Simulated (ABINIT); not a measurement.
# BAs: how lattice vibrations change the gap

BAs (space group F4̄3m, No. 216); a = 4.777 Å. The shift comes from the electron–phonon self-energy, computed by ABINIT with LDA and summed on 32 × 32 × 32 phonon wavevectors, taken at the Kohn–Sham energies.

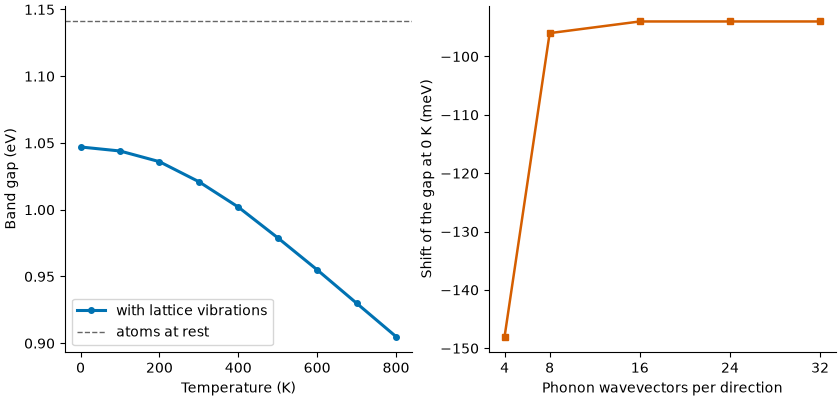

Even at 0 K the zero-point motion lowers the gap by 94 meV. At 300 K the shift is −120 meV. On the right the shift at 0 K settles as the mesh of phonon wavevectors grows, from −148 meV on the coarsest to −94 meV on the finest. Above about 500 K the curve is nearly straight, with a slope of −0.25 meV/K. Thermal expansion is left out, and the gap of the resting crystal, 1.14 eV, is that of LDA, which is too small as a rule.

Measured cost of this study's runs, whether or not they are used above (ABINIT, LDA, BAs, 2 atoms, cutoff 40 Ha, q-mesh 4×4×4), all on 4 MPI ranks of Arm Neoverse V1, shared host:

| run | k-mesh | dense mesh | wall time |
| --- | --- | --- | --- |
| phonons and first-order potentials by linear response | 8×8×8 | – | 49 min |
| electron-phonon self-energy | 32×32×32 | 32×32×32 | 6.6 min |

Each time is that of one step. Some steps read the files of earlier runs, which need not all be listed here.
